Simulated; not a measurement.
# Which axis? Three views of Ba₄Cl₆O

Ba₄Cl₆O in the hexagonal space group P6₃mc; a = 10.014 Å and c = 7.602 Å. This is the relaxed structure, by r²SCAN.

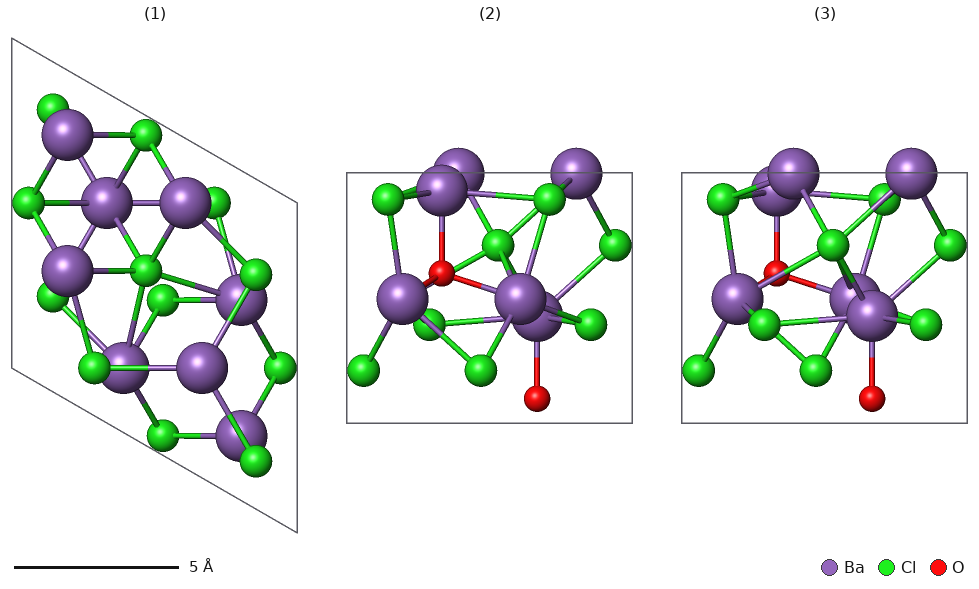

## Read from the plot

1. Which panel looks down c?

## Answers

1. Panel (1). Down c the outline of a hexagonal cell is a rhombus with angles of 60° and 120°, 10.01 Å on a side. The other two show rectangles of 8.67 by 7.60 Å, since a and b make an angle of 120° and so one of them is seen foreshortened.

Atoms that lie behind one another merge in such a view: the 22 balls drawn show at 16 places down a, 16 places down b and 20 places down c.

The run says nothing on whether this crystal structure is the stable one.

Cost of the run (cell relaxation, r2SCAN, Ba4Cl6O, 22 atoms, k-mesh 3×3×4, cutoff 500 eV): 99 s of wall time on 4 threads of AMD EPYC 7R13 (Zen 3), shared host.
